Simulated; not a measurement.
# AlGaPH+ (quartet): correlated methods under varied settings

What do other methods and options give for AlGaPH+ (quartet) at this geometry, and how long do they take?

Program: an electronic-structure code, Gaussian basis. Level of theory: the settings change from run to run. These are calculated values, not measurements.

27 further runs of the same task are left out: 2 for a known fault of the program, 11 that didn't finish, 14 set aside as unsound or not needed.

### Step 1. The geometry

The geometry is a PBE0/def2-TZVP stationary point (not a proven minimum) of the parent state, kept for this charge and spin. No spin-orbit coupling is included. The filled d shell of Ga may be among the frozen orbitals whatever the setting's name suggests; the logs give the count.

4 atoms, charge 1, spin multiplicity 4.

Atoms are counted from 1 here; the program's logs count them from 0.

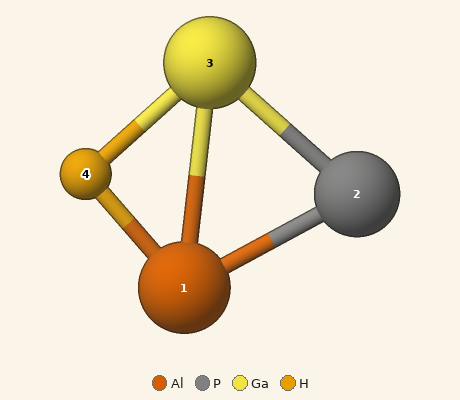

The structure; aluminium orange, phosphorus grey, gallium yellow, hydrogen amber; atoms are numbered from 1 in the order of the file.

Geometry (Å):

| atom | x (Å) | y (Å) | z (Å) |
| --- | --- | --- | --- |
| Al1 | 0.0000 | 1.0039 | 1.4835 |
| P2 | 0.0000 | -1.1826 | 0.8965 |
| Ga3 | 0.0000 | 0.1108 | -0.9716 |
| H4 | 0.0000 | 1.8006 | -0.0535 |

### Step 2. HF/cc-pVDZ

in.yaml reads:

```yaml
crystal:
  periodic: [false, false, false]
  atoms:
    - {symbol: Al, position_ang: [0.000000, 1.003938, 1.483451]}
    - {symbol: P, position_ang: [0.000000, -1.182613, 0.896493]}
    - {symbol: Ga, position_ang: [0.000000, 0.110828, -0.971553]}
    - {symbol: H, position_ang: [0.000000, 1.800570, -0.053547]}
basis:
  gaussian: {orbitals: cc-pVDZ}
total_charge: 1
magnetization: {spin_polarized: false, initial_magnetization: 3}
hamiltonian: {xc: hf}
output: {orbitals: {seedname: orbitals}}
```

Launch:

```bash
$ dft run in.yaml --threads 1 --pin off --events-out ev --progress --plain --max-ram 2393MiB
```

Standard output:

```text
Functional definition: HF
  name "HF"
  cite "Fock, Z. Phys. 61, 126 (1930) doi:10.1007/BF01340294"
  parent pbe
  exchange = exact_x
  correlation = 0
740 factors; integrals over basis functions are off by at most 1.0e-3 eV
mean field evaluation 1: about -68194.7801 eV, gradient 1.2e1 eV
mean field evaluation 2: about -68194.7905 eV, gradient 1.2e1 eV
mean field evaluation 4: about -68196.0168 eV, gradient 2.5e0 eV
mean field evaluation 8: about -68196.1491 eV, gradient 1.6e-1 eV
mean field evaluation 16: about -68195.7595 eV, gradient 2.0e0 eV
mean field evaluation 32: about -68194.7241 eV, gradient 2.7e0 eV
mean field -68196.15020377 eV, -2506.1622949778 hartree, gradient 1.5e-5 eV, S^2 3.750000; 1 other end points of the search recorded, 0 dependent functions left out
reference -68196.15020377 eV, -2506.1622949778 hartree; 31, 28 occupied and 37, 40 virtual orbitals, 740 factors
Total energy: -68196.15020377 eV, -2506.1622949778 hartree
```

Run time: 2.3 s. Hardware: 1 thread of Arm Neoverse V2, shared host.

### Step 3. HF/6-31G*

in.yaml: that of step 2 with these lines changed.

```diff
@@ -8,6 +8,8 @@
 basis:
-  gaussian: {orbitals: cc-pVDZ}
+  gaussian: {orbitals: "6-31G*"}
 total_charge: 1
-magnetization: {spin_polarized: false, initial_magnetization: 3}
+magnetization: {spin_polarized: true, initial_magnetization: 3}
 hamiltonian: {xc: hf}
+accuracy: high
+scf: {lower_state_search: off}
 output: {orbitals: {seedname: orbitals}}
```

Same command.

Standard output:

```text
Functional definition: HF
  name "HF"
  cite "Fock, Z. Phys. 61, 126 (1930) doi:10.1007/BF01340294"
  parent pbe
  exchange = exact_x
  correlation = 0
these checks for a lower state are left out or cut short: stability, starts, cluster_reference, orbital_swaps, neighbouring_geometries, increment
1412 factors; integrals over basis functions are off by at most 4.8e-9 eV
mean field evaluation 1: about -68186.7543 eV, gradient 1.2e1 eV
mean field evaluation 2: about -68186.8157 eV, gradient 1.2e1 eV
mean field evaluation 4: about -68188.5018 eV, gradient 2.3e0 eV
mean field evaluation 8: about -68188.6536 eV, gradient 2.2e-1 eV
mean field evaluation 16: about -68188.6562 eV, gradient 9.0e-8 eV
mean field -68188.65619925 eV, -2505.8868953911 hartree, gradient 9.0e-8 eV, S^2 3.782369; 0 other end points of the search recorded, 0 dependent functions left out
reference -68188.65619925 eV, -2505.8868953911 hartree; 31, 28 occupied and 44, 47 virtual orbitals, 1412 factors
Total energy: -68188.65619925 eV, -2505.8868953911 hartree
Checks for a lower state left out: stability, starts, cluster_reference, orbital_swaps, neighbouring_geometries, increment
```

Run time: 2.1 s. Hardware: 1 thread of Arm Neoverse V2, shared host.

From the report: ⟨S²⟩ of the determinant 3.782 (pure quartet: 3.75).

### Step 4. CCSD on ROHF/def2-SVP

in.yaml: that of step 3 with these lines changed.

```diff
@@ -8,8 +8,7 @@
 basis:
-  gaussian: {orbitals: "6-31G*"}
+  gaussian: {orbitals: def2-SVP}
 total_charge: 1
-magnetization: {spin_polarized: true, initial_magnetization: 3}
-hamiltonian: {xc: hf}
-accuracy: high
+magnetization: {spin_polarized: false, initial_magnetization: 3}
+correlation: {method: ccsd, electrons: outside_noble_gas}
 scf: {lower_state_search: off}
-output: {orbitals: {seedname: orbitals}}
+output: {forces: true}
```

Launched as before.

Standard output:

```text
Functional definition: HF
  name "HF"
  cite "Fock, Z. Phys. 61, 126 (1930) doi:10.1007/BF01340294"
  parent pbe
  exchange = exact_x
  correlation = 0
these checks for a lower state are left out or cut short: starts, cluster_reference, orbital_swaps, neighbouring_geometries, increment
688 factors; integrals over basis functions are off by at most 1.1e-3 eV
mean field evaluation 1: about -68183.7625 eV, gradient 1.2e1 eV
mean field evaluation 2: about -68183.7760 eV, gradient 1.2e1 eV
mean field evaluation 4: about -68184.9411 eV, gradient 2.6e0 eV
mean field evaluation 8: about -68185.0695 eV, gradient 2.0e-1 eV
mean field evaluation 16: about -68185.0713 eV, gradient 1.5e-6 eV
mean field -68185.07129302 eV, -2505.7551525171 hartree, gradient 1.5e-6 eV, S^2 3.750000; 0 other end points of the search recorded, 0 dependent functions left out
24 core orbitals not correlated: weight in the atoms' cores, before any rotation towards them, 0.997 or more for the frozen orbitals, at most 0.003 for the correlated occupied ones
reference -68185.07129302 eV, -2505.7551525171 hartree; 7, 4 occupied and 42, 45 virtual orbitals, 688 factors
second order -4.62871488 eV of doubles, -0.09695764 eV of singles
cycle   1  -5.31575390 eV  change   -5.9e-1 eV  update   8.5e-2
cycle   2  -5.59174814 eV  change   -2.8e-1 eV  update   3.8e-2
cycle   3  -5.64643262 eV  change   -5.5e-2 eV  update   2.0e-2
cycle   4  -5.64600648 eV  change    4.3e-4 eV  update   8.8e-3
cycle   5  -5.64842277 eV  change   -2.4e-3 eV  update   3.2e-3
cycle   6  -5.64903110 eV  change   -6.1e-4 eV  update   1.3e-3
cycle   7  -5.64942333 eV  change   -3.9e-4 eV  update   5.7e-4
cycle   8  -5.64961557 eV  change   -1.9e-4 eV  update   2.2e-4
cycle   9  -5.64956368 eV  change    5.2e-5 eV  update   9.9e-5
cycle  10  -5.64957792 eV  change   -1.4e-5 eV  update   4.5e-5
cycle  11  -5.64958118 eV  change   -3.3e-6 eV  update   2.4e-5
cycle  12  -5.64957901 eV  change    2.2e-6 eV  update   1.1e-5
cycle  13  -5.64957276 eV  change    6.2e-6 eV  update   5.2e-6
cycle  14  -5.64957058 eV  change    2.2e-6 eV  update   2.1e-6
cycle  15  -5.64957131 eV  change   -7.3e-7 eV  update   1.1e-6
cycle  16  -5.64957146 eV  change   -1.5e-7 eV  update   5.1e-7
the calculation of the forces begins
Total energy: -68190.72086448 eV, -2505.9627704388 hartree
Atom 0 at     0.000000     1.003938     1.483451 Å, force    -0.000000     1.762272     1.216986 eV/Å
Atom 1 at     0.000000    -1.182613     0.896493 Å, force     0.000000    -1.991199     0.761615 eV/Å
Atom 2 at     0.000000     0.110828    -0.971553 Å, force     0.000000     0.587629    -2.082549 eV/Å
Atom 3 at     0.000000     1.800570    -0.053547 Å, force     0.000000    -0.358703     0.103948 eV/Å
Dipole moment:    -0.000000     0.423461     0.255478 e Å
Checks for a lower state left out: starts, cluster_reference, orbital_swaps, neighbouring_geometries, increment
```

It took 7 s on 1 thread of Arm Neoverse V2, shared host.

From the report: correlation -5.6496 eV; T1 0.036; largest double amplitude 0.05.

### Step 5. BCCD(T) on UHF/cc-pVDZ

in.yaml reads:

```yaml
crystal:
  periodic: [false, false, false]
  atoms:
    - {symbol: Al, position_ang: [0.000000, 1.003938, 1.483451]}
    - {symbol: P, position_ang: [0.000000, -1.182613, 0.896493]}
    - {symbol: Ga, position_ang: [0.000000, 0.110828, -0.971553]}
    - {symbol: H, position_ang: [0.000000, 1.800570, -0.053547]}
basis:
  gaussian: {orbitals: cc-pVDZ}
total_charge: 1
magnetization: {spin_polarized: true, initial_magnetization: 3}
correlation: {method: bccd_t, electrons: outside_noble_gas}
```

Launched as before.

Standard output:

```text
Functional definition: HF
  name "HF"
  cite "Fock, Z. Phys. 61, 126 (1930) doi:10.1007/BF01340294"
  parent pbe
  exchange = exact_x
  correlation = 0
740 factors; integrals over basis functions are off by at most 1.0e-3 eV
mean field evaluation 1: about -68194.6176 eV, gradient 1.1e1 eV
mean field evaluation 2: about -68194.6281 eV, gradient 1.1e1 eV
mean field evaluation 4: about -68196.2080 eV, gradient 2.1e0 eV
mean field evaluation 8: about -68196.3498 eV, gradient 1.6e-1 eV
mean field evaluation 16: about -68196.3182 eV, gradient 7.3e-1 eV
mean field evaluation 32: about -68195.3445 eV, gradient 7.7e-1 eV
mean field evaluation 64: about -68193.8609 eV, gradient 8.9e-2 eV
mean field evaluation 96: about -68193.5436 eV, gradient 2.3e-1 eV
mean field evaluation 128: about -68193.6589 eV, gradient 1.3e0 eV
mean field -68196.35116043 eV, -2506.1696799987 hartree, gradient 4.7e-6 eV, S^2 3.782735; 7 other end points of the search recorded, 0 dependent functions left out
determinant -68196.35116043 eV, -2506.1696799987 hartree, with singles and doubles -68201.83980982 eV, -2506.3713841436 hartree
determinant -68195.25652461 eV, -2506.1294528743 hartree, with singles and doubles -68200.97220344 eV, -2506.3395001972 hartree
determinant -68194.01727785 eV, -2506.0839113957 hartree, with singles and doubles -68199.55109491 eV, -2506.2872754218 hartree
determinant -68193.86193541 eV, -2506.0782026665 hartree, with singles and doubles -68199.45674908 eV, -2506.2838082764 hartree
determinant -68193.56457190 eV, -2506.0672747592 hartree, with singles and doubles -68199.22771288 eV, -2506.2753913515 hartree
24 core orbitals not correlated: weight in the atoms' cores, before any rotation towards them, 0.997 or more for the frozen orbitals, at most 0.003 for the correlated occupied ones
reference -68196.35116043 eV, -2506.1696799987 hartree; 7, 4 occupied and 37, 40 virtual orbitals, 740 factors
second order -4.51393031 eV of doubles, -0.00000000 eV of singles
cycle   1  -5.47661264 eV  change    1.2e-2 eV  update   1.1e-2
cycle   2  -5.47628760 eV  change    3.3e-4 eV  update   2.8e-3
cycle   3  -5.47552245 eV  change    7.7e-4 eV  update   1.6e-3
cycle   4  -5.47526461 eV  change    2.6e-4 eV  update   7.6e-4
cycle   5  -5.47576855 eV  change   -5.0e-4 eV  update   3.8e-4
cycle   6  -5.47579918 eV  change   -3.1e-5 eV  update   1.7e-4
cycle   7  -5.47580162 eV  change   -2.4e-6 eV  update   8.7e-5
cycle   8  -5.47579873 eV  change    2.9e-6 eV  update   4.2e-5
cycle   9  -5.47579514 eV  change    3.6e-6 eV  update   1.9e-5
cycle  10  -5.47579078 eV  change    4.4e-6 eV  update   8.7e-6
perturbative correction -0.25496728 eV, -0.0093698749 hartree
Total energy: -68202.08191849 eV, -2506.3802814731 hartree
```

It took 13 s on 1 thread of Arm Neoverse V2, shared host.

From the report: ⟨S²⟩ of the determinant 3.783 (pure quartet: 3.75); correlation -5.7308 eV; largest double amplitude 0.04.

### Step 6. BCCD/cc-pVDZ

in.yaml: that of step 5 with these lines changed.

```diff
@@ -8,5 +8,6 @@
 basis:
-  gaussian: {orbitals: cc-pVDZ}
+  gaussian: {orbitals: cc-pVDZ, fitting: {mean_field: def2-universal-jkfit}}
 total_charge: 1
-magnetization: {spin_polarized: true, initial_magnetization: 3}
-correlation: {method: bccd_t, electrons: outside_noble_gas}
+magnetization: {spin_polarized: false, initial_magnetization: 3}
+hamiltonian: {xc: {name: PBE0}}
+correlation: {method: bccd, electrons: outside_noble_gas}
```

The command is unchanged.

Standard output:

```text
Functional definition: PBE0
  name "PBE0"
  cite "Adamo & Barone, J. Chem. Phys. 110, 6158 (1999) doi:10.1063/1.478522"
  cite "Perdew, Burke & Ernzerhof, Phys. Rev. Lett. 77, 3865 (1996) doi:10.1103/PhysRevLett.77.3865"
  parent pbe
  parameter a = 0.25
  parameter kappa = 0.804
  parameter beta = 0.06672455060314922
  exchange = (1 - a)*pbe_x(kappa = kappa, mu = beta*pi^2/3) + a*exact_x
  correlation = pbe_c(beta = beta)
540 factors; integrals over basis functions are off by at most 4.0e-1 eV
mean field evaluation 1: about -68253.6435 eV, gradient 2.2e1 eV
mean field evaluation 2: about -68253.6437 eV, gradient 2.2e1 eV
mean field evaluation 4: about -68255.7812 eV, gradient 8.0e0 eV
mean field evaluation 8: about -68256.1960 eV, gradient 1.0e-1 eV
mean field evaluation 16: about -68256.1961 eV, gradient 5.6e-6 eV
mean field -68256.19609365 eV, -2508.3689407303 hartree, gradient 5.6e-6 eV, S^2 3.750000; 2 other end points of the search recorded, 0 dependent functions left out
mean field evaluation 32: about -68196.3484 eV, gradient 1.9e-4 eV
24 core orbitals not correlated: weight in the atoms' cores, before any rotation towards them, 0.997 or more for the frozen orbitals, at most 0.002 for the correlated occupied ones
reference -68195.58114740 eV, -2506.1413825417 hartree; 7, 4 occupied and 37, 40 virtual orbitals, 540 factors
second order -5.00066521 eV of doubles, -0.31068082 eV of singles
cycle   1  -5.77023436 eV  change   -4.6e-1 eV  update   7.4e-2
cycle   2  -5.95001271 eV  change   -1.8e-1 eV  update   2.5e-2
cycle   3  -5.99854887 eV  change   -4.9e-2 eV  update   1.2e-2
cycle   4  -6.00105607 eV  change   -2.5e-3 eV  update   4.4e-3
cycle   5  -6.00165582 eV  change   -6.0e-4 eV  update   2.2e-3
cycle   6  -6.00166732 eV  change   -1.2e-5 eV  update   9.4e-4
cycle   7  -6.00185451 eV  change   -1.9e-4 eV  update   3.7e-4
cycle   8  -6.00190796 eV  change   -5.3e-5 eV  update   1.6e-4
cycle   9  -6.00188966 eV  change    1.8e-5 eV  update   7.9e-5
cycle  10  -6.00189288 eV  change   -3.2e-6 eV  update   3.2e-5
cycle  11  -6.00189851 eV  change   -5.6e-6 eV  update   1.3e-5
Total energy: -68201.58304591 eV, -2506.3619482438 hartree
```

Wall time 7 s (1 thread of Arm Neoverse V2, shared host).

From the report: correlation -6.0019 eV; largest double amplitude 0.04.

(Part 1 of 2 ends here.)
